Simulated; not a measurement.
# AlP: band gap under strain

AlP, hexagonal, space group P6₃mc (No. 186), with a = 3.861 Å and c = 6.333 Å. The plane perpendicular to [001] was stretched or squeezed and the cell left free along [001], as in a thin film on a substrate; bands by Quantum ESPRESSO with PBEsol. The gap is that between the band edges, searched over the whole zone.

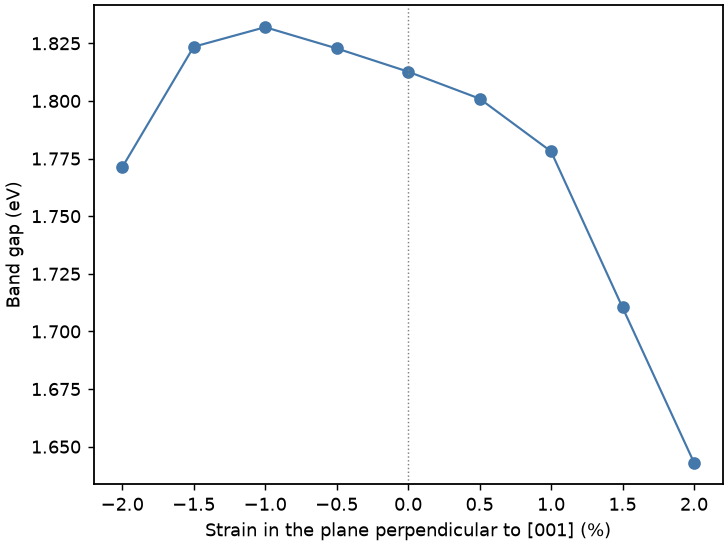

The gap is 1.81 eV without strain. At 0.5 % of compression it widens by 10 meV, at 0.5 % of stretching it narrows by 12 meV. It is largest at −1 %, 1.83 eV. From 1 % of stretching on it falls faster, by about 135 meV per percent. From 1.5 % of compression on it falls faster, by about 105 meV per percent. The gap itself is probably too small, as PBEsol gaps mostly are. AlP normally takes another structure (F4̄3m).

Values given without a source come from calculations.

Wall times in the study that this comes from, which may hold more runs than are used here (Quantum ESPRESSO's pw.x, PBEsol, AlP, 4 atoms, cutoff 40 Ry), all on 4 MPI ranks of Arm Neoverse V1, shared host:

| run | k-mesh | dense mesh | runs | wall time |
| --- | --- | --- | --- | --- |
| SCF | 6×6×4 | – | 2 | 5 to 6.9 s each |
| cell relaxation | 6×6×4 | – | 1 | 28 s |
| relaxation of atoms | 6×6×4 | – | 17 | 5.9 to 19 s each |
| states at fixed density | 12×12×8 | 12×12×8 | 9 | 27 to 31 s each |
| bands at fixed density | – | – | 28 | 6.2 to 71 s each |

Each time is that of one step. Some steps read the files of earlier runs, which need not all be listed here.

[This study's Quantum ESPRESSO runs used version 7.5.]
